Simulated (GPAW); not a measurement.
## Bands by layer and vacuum level of the (100) face of fcc Al (8-atom slab)

Aim: the bands that angle-resolved photoemission would see on the (100) face of fcc Al (8-atom slab), and the vacuum level.

From the literature, measured:
- Work function, clean Al(100): 4.41 eV (quoted literature experimental value). Quoted in “Microstructure, Corrosion and Mechanical Properties of TiC Particles/Al-5Mg Composite Fillers for Tungsten Arc Welding of 5083 Aluminum Alloy”, 2019, pmc:6766326.
- Band energy, surface-state band bottom at Gamma-bar, energy below Fermi level: 2.76 eV (angle-resolved UPS (He I); sputtered and annealed clean single-crystal surface; Band bottom from a parabolic fit to the photoemission dispersion; Table II credits the experimental values to ref. 10). Quoted in “Theoretical analysis of the electronic structure of the stable and metastable c(2x2) phases of Na on Al(001): Comparison with angle-resolved ultra-violet photoemission spectra”, 1998, arxiv:cond-mat/9808012.

Main program and level: GPAW 26.7.0; DFT, PBEsol, PAW datasets of GPAW, plane waves, scalar-relativistic.

## 1. The starting structure

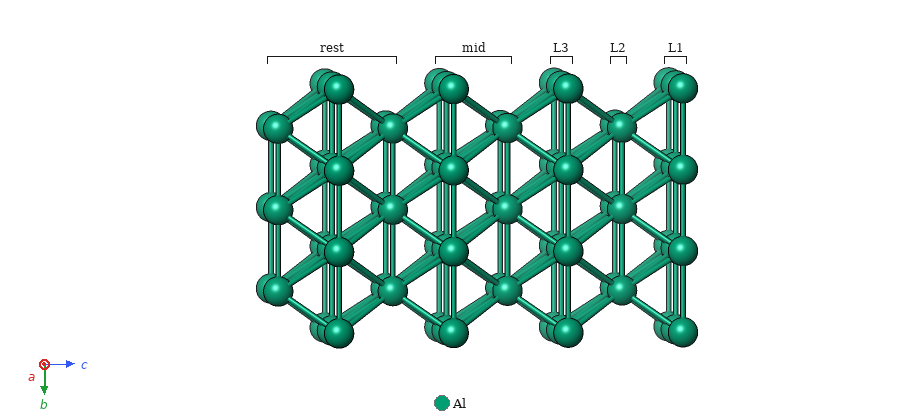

The cell as given, from the side, with the c axis across the page (aluminium teal). 2×3×1 cells are drawn. Some periodic images of atoms are drawn too.

The cell holds 8 atoms: 8 Al. Cell: a = 2.864 Å, b = 2.864 Å, c = 28.175 Å, α = 90.0°, β = 90.0°, γ = 90.0°. It derives from Al. How the cell was made: stoichiometric; both faces alike; layers: 8. Regions: L1, 1 atom (1 Al); L2, 1 atom (1 Al); L3, 1 atom (1 Al); mid, 2 atoms (2 Al); rest, 3 atoms (3 Al). Vacuum lies along c.

Coordinates:

```xyz
8
Lattice="2.8638 0.0000 0.0000 0.0000 2.8638 0.0000 0.0000 0.0000 28.1750" Properties=species:S:1:pos:R:3
Al    0.0000    0.0000   21.1750
Al    1.4319    1.4319   19.1500
Al    0.0000    0.0000   17.1250
Al    1.4319    1.4319   15.1000
Al    0.0000    0.0000   13.0750
Al    1.4319    1.4319   11.0500
Al    0.0000    0.0000    9.0250
Al    1.4319    1.4319    7.0000
```

## 2. Relaxation

The cut or typed positions aren't at rest, and spectra shift with geometry, so the relaxation comes first. 2 atoms are held to stand for the bulk.

The input, run.py:

```python
import json
import numpy as np
from ase import Atoms
from ase.parallel import paropen
from gpaw import GPAW, PW, FermiDirac, Mixer, MixerDif, setup_paths
from ase.constraints import FixAtoms
from ase.optimize import BFGS

setup_paths.insert(0, '.')
atoms = Atoms(['Al', 'Al', 'Al', 'Al', 'Al', 'Al', 'Al', 'Al'],
              cell=[[2.863782, 0.0, 0.0], [0.0, 2.863782, 0.0], [0.0, 0.0, 28.175]],
              scaled_positions=[[0.0, 0.0, 0.751553], [0.5, 0.5, 0.679681], [0.0, 0.0, 0.607808], [0.5, 0.5, 0.535936], [0.0, 0.0, 0.464064], [0.5, 0.5, 0.392192], [0.0, 0.0, 0.320319], [0.5, 0.5, 0.248447]],
              pbc=(True, True, True))
params = dict(mode=PW(420),
              xc='PBEsol',
              kpts={'size': (10, 10, 1), 'gamma': True},
              occupations=FermiDirac(0.05),
              nbands=-8,
              maxiter=200,
              txt='gs.txt',
              mixer=Mixer(0.05, 8, 80))
atoms.set_constraint(FixAtoms([3, 4]))
atoms.calc = calc = GPAW(**params)
opt = BFGS(atoms, trajectory='relax.traj', logfile='relax.log')
done = opt.run(fmax=0.03, steps=45)
atoms.get_potential_energy()
ef = calc.get_fermi_level()
nk, ns = len(calc.get_ibz_k_points()), calc.get_number_of_spins()
out = dict(free=atoms.get_potential_energy(force_consistent=True), ef=ef, nel=calc.get_number_of_electrons(), cell=atoms.cell[:], frac=atoms.get_scaled_positions(wrap=False),
           eig=[[calc.get_eigenvalues(k, s) for k in range(nk)] for s in range(ns)], forces=atoms.get_forces(apply_constraint=False), done=bool(done))
out['v'] = calc.get_electrostatic_potential().mean(axis=(0, 1))
with paropen('out.json', 'w') as f:
    json.dump(out, f, default=lambda a: a.tolist())
```

Command:

```bash
$ gpaw-setup -f PBEsol Al > setup.log
$ OMP_NUM_THREADS=1 mpirun -n 2 gpaw python run.py > run.log
```

The log of the run:

```text
__  _  _
 | _ |_)|_||  |
 |__||  | ||/\| - 26.7.0

units:  Angstrom and eV
cores:  2
OpenMP: True

Versions:

Paths:
        _gpaw.cpython-312-x86_64-linux-gnu.so

Git-hashes:

OMP_NUM_THREADS: 1

Environment variables:
  GPAW_CPUPY:          False
  GPAW_DEBUG:          False
  GPAW_MPI_BACKEND:    cgpaw
  GPAW_MPI_OPTIONS:    None
  GPAW_NO_C_EXTENSION: False
  GPAW_NO_GPU_MPI:     False
  GPAW_TRACE:          False
  GPAW_USE_GPUS:       False

Input parameters:
  mode=PW(ecut=420.0),
  kpts=MonkhorstPack(size=(10, 10, 1), gamma=True),
  maxiter=200,
  mixer=Pulay(name='pulay', nmaxold=8, beta=0.05, weight=80, sigma=0.015, g_ss=None),
  nbands=-8,
  occupations=Occupations(name='fermi-dirac', width=0.05, fixmagmom=False),
  xc=XC(name='PBEsol')

Diagonalizing LCAO Hamiltonian
Converting LCAO to pw mode
   .------.
  /|      |
 * |      |
 | |      |
 | |      |
 | |      |
 | |      |
 | |      |
 | |      |
 | |      |
 | |      |
 Al|      |
 | | Al   |
 | |      |
 | |      |
 | |      |
 Al|      |
 | | Al   |
 | |      |
 | |      |
 | |      |
 Al|      |
 | | Al   |
 | |      |
 | |      |
[...]
Al|      |
 | | Al   |
[...]
| .------.
 |/      /
 *------*

Atoms  # Å, Bohr magnetons
|   | symbol |        x |        y |         z |    initial magnetic moments |
|---|--------|----------|----------|-----------|-----------------------------|
| 0 |     Al | 0.000000 | 0.000000 | 21.175006 | ( 0.0000,  0.0000,  0.0000) |
| 1 |     Al | 1.431891 | 1.431891 | 19.150012 | ( 0.0000,  0.0000,  0.0000) |
| 2 |     Al | 0.000000 | 0.000000 | 17.124990 | ( 0.0000,  0.0000,  0.0000) |
| 3 |     Al | 1.431891 | 1.431891 | 15.099997 | ( 0.0000,  0.0000,  0.0000) |
| 4 |     Al | 0.000000 | 0.000000 | 13.075003 | ( 0.0000,  0.0000,  0.0000) |
| 5 |     Al | 1.431891 | 1.431891 | 11.050010 | ( 0.0000,  0.0000,  0.0000) |
| 6 |     Al | 0.000000 | 0.000000 |  9.024988 | ( 0.0000,  0.0000,  0.0000) |
| 7 |     Al | 1.431891 | 1.431891 |  6.999994 | ( 0.0000,  0.0000,  0.0000) |

Unit cell  # Å
| periodic |        x |        y |         z |   lengths |    angles |
|----------|----------|----------|-----------|-----------|-----------|
|      yes | 2.863782 | 0.000000 |  0.000000 |  2.863782 | 90.000000 |
|      yes | 0.000000 | 2.863782 |  0.000000 |  2.863782 | 90.000000 |
|      yes | 0.000000 | 0.000000 | 28.175000 | 28.175000 | 90.000000 |

Number of symmetries: 8
Symmetry operations  # r_c * U_cc + t_c -> r_c
|   | kind |            matrix            |
|---|------|------------------------------|
| 0 |  E   |  1, 0, 0,  0, 1, 0,  0, 0, 1 |
| 1 |  σ   |  1, 0, 0,  0,-1, 0,  0, 0, 1 |
| 2 |  σ   |  0, 1, 0,  1, 0, 0,  0, 0, 1 |
| 3 |  C4  |  0, 1, 0, -1, 0, 0,  0, 0, 1 |
| 4 |  C4  |  0,-1, 0,  1, 0, 0,  0, 0, 1 |
| 5 |  σ   |  0,-1, 0, -1, 0, 0,  0, 0, 1 |
| 6 |  σ   | -1, 0, 0,  0, 1, 0,  0, 0, 1 |
| 7 |  C2  | -1, 0, 0,  0,-1, 0,  0, 0, 1 |

BZ-sampling:
  Number of BZ points: 100
  Number of IBZ points: 21

  Monkhorst-Pack size: [10, 10, 1]
  Monkhorst-Pack shift: [0.05, 0.05, 0.0]

K-points  # in reciprocal-cell coordinates
|     |                                coordinates |     weight |
|-----|--------------------------------------------|------------|
|   0 | (  0.00000000,   0.00000000,   0.00000000) | 0.01000000 |
|   1 | (  0.10000000,   0.00000000,   0.00000000) | 0.04000000 |
|   2 | (  0.10000000,   0.10000000,   0.00000000) | 0.04000000 |
|   3 | (  0.20000000,   0.00000000,   0.00000000) | 0.04000000 |
|   4 | (  0.20000000,   0.10000000,   0.00000000) | 0.08000000 |
|   5 | (  0.20000000,   0.20000000,   0.00000000) | 0.04000000 |
|   6 | (  0.30000000,   0.00000000,   0.00000000) | 0.04000000 |
|   7 | (  0.30000000,   0.10000000,   0.00000000) | 0.08000000 |
|   8 | (  0.30000000,   0.20000000,   0.00000000) | 0.08000000 |
|   9 | (  0.30000000,   0.30000000,   0.00000000) | 0.04000000 |
| ... |                                            |            |
|  20 | (  0.50000000,   0.50000000,   0.00000000) | 0.01000000 |

Plane wave coefficients: 4548
Cutoff: 420.0 eV

Spin-components: 1 (collinear spins)
Bands:           20
Projectors:      40
Spin-degeneracy: 2
Datatype:        complex128

  Storage: CPU
  Wave functions: 30_179_520 bytes (15_089_760 per core)
  Projectors: 33_197_472 bytes (16_598_736 per core)

Parallelization:
  kpt:    2
  domain: 1
  band:   1

Density:
  Valence electrons: 24.0
  Components: 1
  Grid points: [ 14  14 135]
  Charge: 0.0  # |e|

Potential:
  Grid points: [ 14  14 135]

species:
  Al:
    name:    Aluminium
    Z:       13.0
    valence: 3
    core:    10
    charge:  0.0  # [|e|]
    compensation charges:
      type: gauss
      rc: 0.34  # [Å]
      lmax: 2
    cutoffs:
      filter: 1.91  # [Å]
      core: 2.36  # [Å]
    projectors
    | kind |    occ | energy [eV] | rcut [Å] |
    |------|--------|-------------|----------|
    |   3s |  2.000 |      -7.715 |    1.085 |
    |   3p |  1.000 |      -2.689 |    1.085 |
    |    s |        |      19.497 |    1.085 |
    |    p |        |      24.522 |    1.085 |
    |    d |        |       0.000 |    1.085 |

    Using partial waves for Al as LCAO basis

Reference energy: -52721.021815  # eV

eigensolver:
  PPCG
  Converge bands: occupied
  niter=2

density mixing:
  Pulay-Mixer
  Linear mixing parameters: 0.05
  Old densities: 8
  Fourier metric: weight=80, sigma=0.015

occupation numbers:
  Fermi-Dirac:
    width: 0.0500  # eV

poisson solver:
  ecut: 3360.0  # eV

xc functional:
  name: PBEsol with 2 nearest neighbor stencil

Initialization done in: 2.189 s

convergence criteria:
- Maximum [total energy] change in last 3 cyles: 0.0005 eV / valence electron
- Maximum integral of absolute [dens]ity change: 0.0001 electrons / valence electron
- Maximum integral of absolute [eigenst]ate change: 4e-08 eV^2 / valence electron
maximum number of iterations: 200

SCF iterations
|iter     |     time |      energy | eigst |  dens |
|---------|----------|-------------|-------|-------|
|iter:   1|          |  -31.760777 | -0.18 |       |
|iter:   2|          |  -31.693418 | -1.66 | -0.92 |
|iter:   3|          |  -31.625211 | -2.90 | -0.99 |
|iter:   4|          |  -31.561542 | -2.80 | -1.00 |
|iter:   5|          |  -31.566592 | -2.87 | -1.12 |
|iter:   6|          |  -31.620893 | -2.40 | -1.27 |
|iter:   7|          |  -31.539696 | -2.97 | -1.46 |
|iter:   8|          |  -31.533580 | -3.88 | -1.96 |
|iter:   9|          |  -31.529740c| -4.05 | -2.14 |
|iter:  10|          |  -31.529984c| -4.92 | -2.65 |
[...]
|iter:   9|          |  -31.534806c| -7.27 | -3.56 |
|iter:  10|          |  -31.534779c| -7.38 | -3.51 |
|iter:  11|          |  -31.534765c| -7.50c| -3.79 |
|iter:  12|          |  -31.534765c| -8.28c| -4.18c|

Converged in 12 steps
SCF loop duration: 15.245 s (1.270 s/step)
Energy contributions relative to reference atoms: (reference = -52721.021815)

Energy contributions:
  Kinetic:          26.823196
  Coulomb:         -13.877866
  Zero:             -0.045871
  External:          0.000000
  Xc:              -44.420165
  Entropy:          -0.028118
  Spinorbit:         0.000000
  ----------------------------
  Free energy:     -31.548824
  Extrapolated:    -31.534765

dipole moment: (-19.702508, -19.702508, 0.002741)  # |e|*Ang

Fermi level: 2.301
Eigenvalues  # (at kpt = [0.000, 0.000, 0.000])
| band index |      eig [eV] | occ [0-2] |
|------------|---------------|-----------|
[...]
|        ... |               |           |
[...]
No gap
No difference between direct/indirect transitions

Forces  # eV/Ang
|       x |       y |        z |
|---------|---------|----------|
[...]
Force computation time: 0.284  # s
   .------.
  /|      |
 * |      |
[...]
Al|      |
 | | Al   |
[...]
Al|      |
 | | Al   |
[...]
Al|      |
 | | Al   |
[...]
Al|      |
 | | Al   |
[...]
| .------.
 |/      /
 *------*

Atoms  # Å, Bohr magnetons
|   | symbol |        x |         y |         z |    initial magnetic moments |
|---|--------|----------|-----------|-----------|-----------------------------|
[...]
Unit cell  # Å
| periodic |        x |        y |         z |   lengths |    angles |
|----------|----------|----------|-----------|-----------|-----------|
|      yes | 2.863782 | 0.000000 |  0.000000 |  2.863782 | 90.000000 |
|      yes | 0.000000 | 2.863782 |  0.000000 |  2.863782 | 90.000000 |
|      yes | 0.000000 | 0.000000 | 28.175000 | 28.175000 | 90.000000 |

Initialization done in: 0.458 s

convergence criteria:
- Maximum [total energy] change in last 3 cyles: 0.0005 eV / valence electron
- Maximum integral of absolute [dens]ity change: 0.0001 electrons / valence electron
- Maximum integral of absolute [eigenst]ate change: 4e-08 eV^2 / valence electron
maximum number of iterations: 200

SCF iterations
|iter     |     time |      energy | eigst |  dens |
|---------|----------|-------------|-------|-------|
|iter:   1|          |  -31.534823c| -6.29 |       |
|iter:   2|          |  -31.534791c| -7.27 | -3.52 |
|iter:   3|          |  -31.534799c| -7.75c| -3.59 |
|iter:   4|          |  -31.534787c| -7.38 | -3.70 |
|iter:   5|          |  -31.534784c| -7.92c| -3.97 |
|iter:   6|          |  -31.534781c| -7.86c| -4.17c|

Converged in 6 steps
SCF loop duration: 6.898 s (1.150 s/step)
Energy contributions relative to reference atoms: (reference = -52721.021815)

Energy contributions:
  Kinetic:          26.793724
  Coulomb:         -13.854210
  Zero:             -0.045868
  External:          0.000000
  Xc:              -44.414344
  Entropy:          -0.028165
  Spinorbit:         0.000000
  ----------------------------
  Free energy:     -31.548864
  Extrapolated:    -31.534781

dipole moment: (-19.702427, -19.702427, 0.003462)  # |e|*Ang

Fermi level: 2.300
Eigenvalues  # (at kpt = [0.000, 0.000, 0.000])
| band index |      eig [eV] | occ [0-2] |
|------------|---------------|-----------|
[...]
|        ... |               |           |
[...]
No gap
No difference between direct/indirect transitions

Forces  # eV/Ang
|       x |       y |        z |
|---------|---------|----------|
[...]
Force computation time: 0.270  # s
   .------.
  /|      |
 * |      |
[...]
Al|      |
 | | Al   |
[...]
Al|      |
 | | Al   |
[...]
Al|      |
 | | Al   |
[...]
| |      |
 Al|      |
 | | Al   |
 | |      |
 | |      |
 | |      |
 | |      |
 | |      |
 | |      |
 | |      |
 | .------.
 |/      /
 *------*

Atoms  # Å, Bohr magnetons
|   | symbol |         x |         y |         z |    initial magnetic moments |
|---|--------|-----------|-----------|-----------|-----------------------------|
| 0 |     Al |  0.000000 |  0.000000 | 21.185210 | ( 0.0000,  0.0000,  0.0000) |
| 1 |     Al |  1.431891 |  1.431891 | 19.159340 | ( 0.0000,  0.0000,  0.0000) |
| 2 |     Al | -0.000000 |  0.000000 | 17.103684 | ( 0.0000,  0.0000,  0.0000) |
| 3 |     Al |  1.431891 |  1.431891 | 15.099997 | ( 0.0000,  0.0000,  0.0000) |
| 4 |     Al |  0.000000 |  0.000000 | 13.075003 | ( 0.0000,  0.0000,  0.0000) |
| 5 |     Al |  1.431891 |  1.431891 | 11.071313 | ( 0.0000,  0.0000,  0.0000) |
| 6 |     Al |  0.000000 | -0.000000 |  9.015664 | ( 0.0000,  0.0000,  0.0000) |
| 7 |     Al |  1.431891 |  1.431891 |  6.989803 | ( 0.0000,  0.0000,  0.0000) |

Unit cell  # Å
| periodic |        x |        y |         z |   lengths |    angles |
|----------|----------|----------|-----------|-----------|-----------|
|      yes | 2.863782 | 0.000000 |  0.000000 |  2.863782 | 90.000000 |
|      yes | 0.000000 | 2.863782 |  0.000000 |  2.863782 | 90.000000 |
|      yes | 0.000000 | 0.000000 | 28.175000 | 28.175000 | 90.000000 |

Initialization done in: 0.428 s

convergence criteria:
- Maximum [total energy] change in last 3 cyles: 0.0005 eV / valence electron
- Maximum integral of absolute [dens]ity change: 0.0001 electrons / valence electron
- Maximum integral of absolute [eigenst]ate change: 4e-08 eV^2 / valence electron
maximum number of iterations: 200

SCF iterations
|iter     |     time |      energy | eigst |  dens |
|---------|----------|-------------|-------|-------|
|iter:   1|          |  -31.535495c| -4.81 |       |
|iter:   2|          |  -31.535074c| -5.50 | -2.69 |
|iter:   3|          |  -31.535058c| -6.17 | -2.86 |
|iter:   4|          |  -31.534911c| -5.73 | -3.01 |
|iter:   5|          |  -31.534880c| -6.50 | -3.40 |
|iter:   6|          |  -31.534871c| -7.56c| -3.61 |
|iter:   7|          |  -31.534860c| -7.35 | -3.82 |
|iter:   8|          |  -31.534865c| -7.63c| -3.97 |
|iter:   9|          |  -31.534862c| -7.79c| -3.99 |
|iter:  10|          |  -31.534864c| -8.03c| -4.11c|

Converged in 10 steps
SCF loop duration: 13.028 s (1.303 s/step)
Energy contributions relative to reference atoms: (reference = -52721.021815)

Energy contributions:
  Kinetic:          26.716566
  Coulomb:         -13.799477
  Zero:             -0.045788
  External:          0.000000
  Xc:              -44.391998
  Entropy:          -0.028333
  Spinorbit:         0.000000
  ----------------------------
  Free energy:     -31.549030
  Extrapolated:    -31.534864

dipole moment: (-19.702836, -19.702836, 0.000896)  # |e|*Ang

Fermi level: 2.303
Eigenvalues  # (at kpt = [0.000, 0.000, 0.000])
| band index |      eig [eV] | occ [0-2] |
|------------|---------------|-----------|
[...]
|         10 |         4.085 |     0.000 |
|         11 |         5.610 |     0.000 |
|         12 |         6.267 |     0.000 |
|         13 |         7.426 |     0.000 |
|         14 |         7.525 |     0.000 |
|         15 |         7.902 |     0.000 |
|         16 |         7.902 |     0.000 |
|        ... |               |           |
|         19 |         8.823 |     0.000 |

No gap
No difference between direct/indirect transitions

Forces  # eV/Ang
|       x |       y |        z |
|---------|---------|----------|
| 0.00000 | 0.00000 |  0.02112 |  # Al   0
| 0.00000 | 0.00000 |  0.00406 |  # Al   1
| 0.00000 | 0.00000 | -0.00154 |  # Al   2
| 0.00000 | 0.00000 | -0.13783 |  # Al   3
| 0.00000 | 0.00000 |  0.13788 |  # Al   4
| 0.00000 | 0.00000 |  0.00155 |  # Al   5
| 0.00000 | 0.00000 | -0.00411 |  # Al   6
| 0.00000 | 0.00000 | -0.02121 |  # Al   7

Force computation time: 0.299  # s
```

Elapsed: 78 s, on 2 MPI ranks of Intel Xeon at 2.80GHz (Skylake/Cascade Lake), shared host; 2.5 min of CPU time.

The steps of the relaxation:

```
step  energy less that of the first step (eV)  largest force (eV/Å)
   1                                   0.0000                0.1435
   2                                  -0.0008                0.1301
   3                                  -0.0050                0.0341
   4                                  -0.0051                0.0310
   5                                  -0.0051                0.0212
```

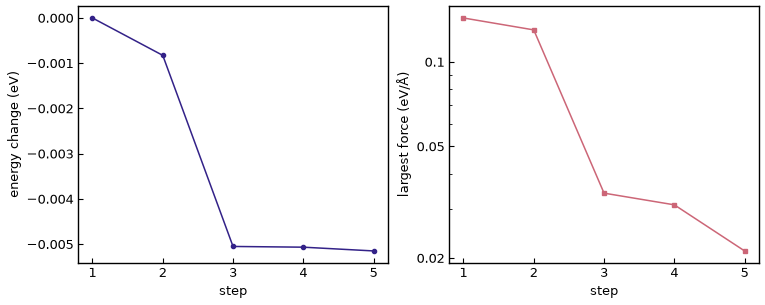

Energy and largest force along the relaxation.

The atoms that moved most (Å):

```csv
atom,dx,dy,dz,length
Al3,0.000,0.000,-0.021,0.021
Al6,0.000,0.000,0.021,0.021
Al1,0.000,0.000,0.010,0.010
Al8,0.000,0.000,-0.010,0.010
Al2,0.000,0.000,0.009,0.009
Al7,0.000,0.000,-0.009,0.009
```

The relaxed structure:

```cif
data_structure
_symmetry_space_group_name_H-M 'P 1'
_symmetry_Int_Tables_number 1
_cell_length_a 2.8638
_cell_length_b 2.8638
_cell_length_c 28.1750
_cell_angle_alpha 90.000
_cell_angle_beta 90.000
_cell_angle_gamma 90.000
_cell_volume 231.07
loop_
_atom_site_label
_atom_site_type_symbol
_atom_site_fract_x
_atom_site_fract_y
_atom_site_fract_z
_atom_site_occupancy
Al1 Al 0.00000 0.00000 0.75192 1
Al2 Al 0.50000 0.50000 0.68001 1
Al3 Al 0.00000 0.00000 0.60705 1
Al4 Al 0.50000 0.50000 0.53594 1
Al5 Al 0.00000 0.00000 0.46406 1
Al6 Al 0.50000 0.50000 0.39295 1
Al7 Al 0.00000 0.00000 0.31999 1
Al8 Al 0.50000 0.50000 0.24809 1
```

Numbers from this step:

```yaml
free_energy: -31.55 eV
fermi_energy: 2.303 eV
work_function_upper_face: 4.298 eV
work_function_lower_face: 4.298 eV
```

The relaxation ends 0.6 meV an atom lower, with a reported largest force of 0.021 eV/Å.

(Part 1 of 2 ends here.)

[Logs are printed without paths, hosts, clocks, repeated set-up lines and the standing remarks that a program may print on its own settings, such as how far it seeks lower states.]

[Hosts, paths, dates, database ids (printed as entryN), source tags and the programs' standing remarks are cut or masked in the printed files.]

[Maps of the electrostatic potential energy from the unnamed code leave out the sawtooth potential of an applied field or a dipole correction, so their vacuum need not be flat; work functions include it.]
